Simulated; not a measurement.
# Magnetic transition of CrO₂ from computed couplings

CrO₂ (space group P4₂/mnm, No. 136), a = 4.421 Å and c = 2.917 Å. Exchange couplings were computed with PBEsol+U (a plane-wave cutoff of 420 eV and 6 × 6 × 8 k-points), with U = 2.8 eV on Cr d, in the ferromagnetic state. A classical Heisenberg model with these couplings (pairs out to 6.3 Å, 720 spins in a periodic cell) was then sampled by Monte Carlo. The order parameter is 1 when all spins follow the pattern of the state that the couplings come from.

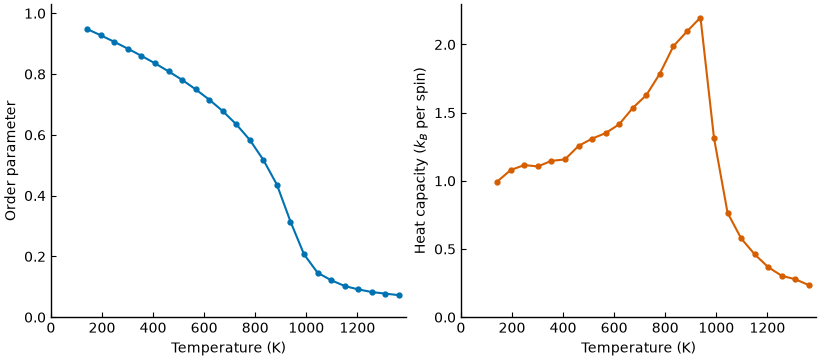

The heat capacity is highest at 938 K, and the order parameter falls through one half at 843 K. Mean-field theory with the same couplings gives 1185 K, 26 % more: it leaves out fluctuations, and the small cell moves the peak down by a few per cent too. The measured Curie temperature is about 393 K (arXiv:cond-mat/0701671); the peak computed here lies 139 % above it.

Measured cost: 2.1 min on 4 threads of Arm Neoverse V1, shared host (SCF, exchange couplings and bands, from a saved state, PBEsol+U, spin-polarised, CrO2, 6 atoms, k-mesh 6×6×8, cutoff 420 eV). The earlier runs whose files it reads are not counted.
